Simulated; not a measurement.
# Electron bands of MoS₂, by element

MoS₂ in the hexagonal space group P6₃/mmc, a = 3.169 Å and c = 12.324 Å. Computed with PBE and spin–orbit coupling (a plane-wave cutoff of 420 eV and 12 × 12 × 2 k-points). The size of the dots shows how much of each state lies on each element, as shares of the weight projected on atoms.

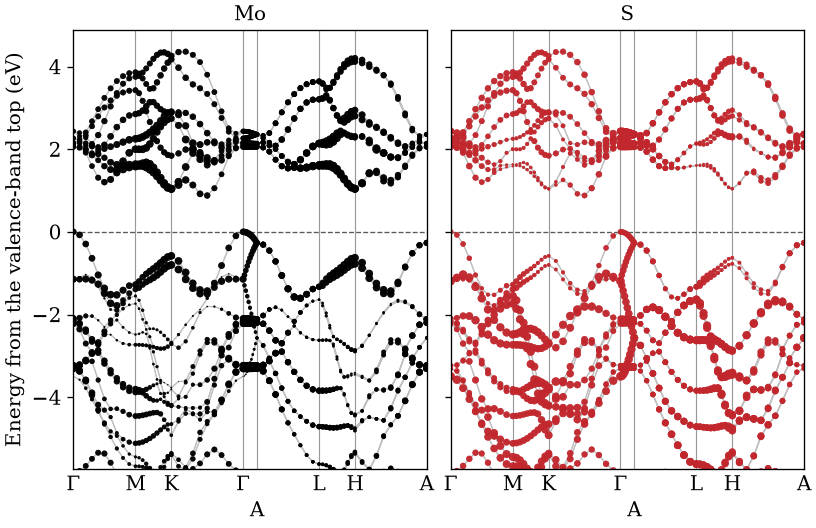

At the valence-band top, at Γ, 58 % of the weight lies on Mo and 42 % on S. At the conduction-band bottom, between K and Γ (about 50 % of the way from K), 55 % of the weight lies on Mo and 45 % on S. On the lines shown, the highest filled state is at Γ, the lowest empty one between K and Γ (about 50 % of the way from K). The gap between them is 0.88 eV and indirect; the smallest vertical gap is 1.62 eV, at K. PBE as a rule gives too small a gap, so the measured one is probably larger.

The run (SCF, bands and DOS, PBE, spin-orbit, MoS2, 6 atoms, k-mesh 12×12×2, cutoff 420 eV, dense mesh 18×18×4) took 71 s on 4 threads of Intel Xeon Platinum 8488C (Sapphire Rapids), shared host.
